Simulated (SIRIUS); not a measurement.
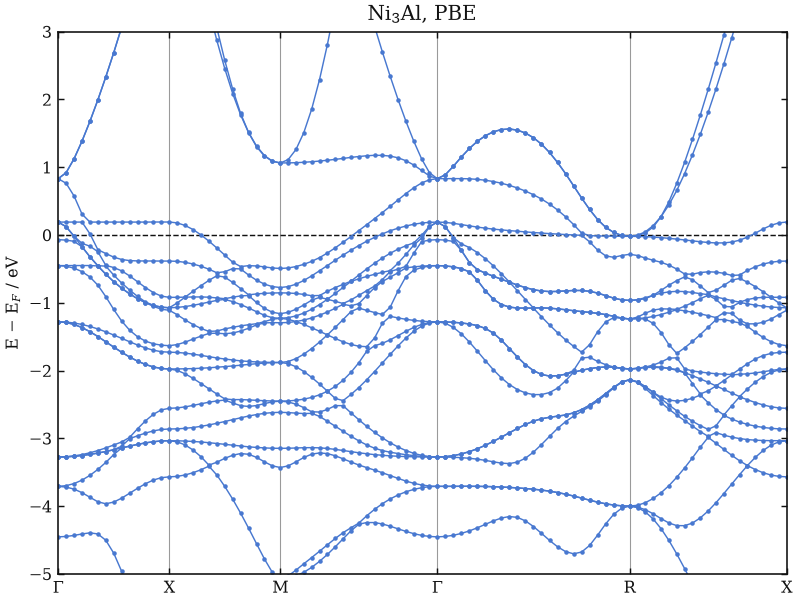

Band structure. Energies are counted from the Fermi level.

Structure: Ni₃Al, space group Pm-3m (No. 221), 4 atoms in the cell; cubic a = 3.523 Å.

Method: PBE, all-electron FP-LAPW (ZORA valence), collinear spin, ferromagnetic start that ends with little or no moment, no spin-orbit coupling, 8×8×8 k mesh, Fermi-Dirac smearing of 0.05 eV (SIRIUS 7.12.0).

Metal, semiconductor or insulator?

Answer. A metal: bands cross the Fermi level along this path.

On which lines of the path do bands cross the Fermi level?

Answer. Bands cross the Fermi level on every line of the path.

The cell is a database's computed one.

Timing: the PBE band structure behind this (4 atoms in its input) took 2.2 min (wall time) on one thread of Intel Xeon 6975P-C (Granite Rapids). The host was shared, so the time is rough.
